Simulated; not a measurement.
# CuI: the best doping with electrons

Marshite (CuI) in the cubic space group F4̄3m, with a = 6.063 Å, at 600 K. Bands from the unnamed code (PBE, 16 × 16 × 16 k-points) were interpolated to a fine mesh. The curves assume rigid bands and one relaxation time τ for all carriers. The cell is the measured one.

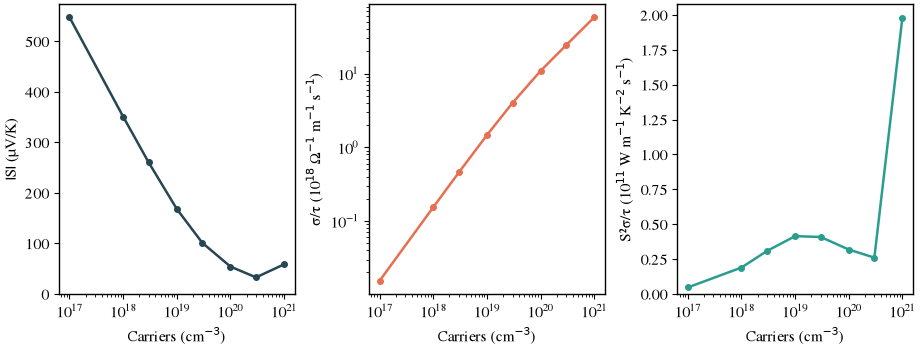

Here S²σ/τ still rises at 10²¹ cm⁻³, the heaviest doping shown, where |S| is 58 µV/K. To turn this into a power factor one needs τ, which these bands don't give: with τ = 10 fs it would be 20 µW cm⁻¹ K⁻². Whether the crystal can be doped that far is another question. The runs have no spin–orbit coupling.

Values given without a source come from calculations.

Measured cost of this study's runs, whether or not they are used above (unnamed code, PBE, CuI, 2 atoms, k-mesh 8×8×8, cutoff 420 eV), all on 4 threads of Arm Neoverse V2, shared host:

| run | dense mesh | wall time |
| --- | --- | --- |
| SCF | – | 1.6 s |
| SCF, dense-mesh levels and bands, from a saved state | 16×16×16 | 5.1 s |
| SCF and states at listed k-points, from a saved state | – | 3.6 s |
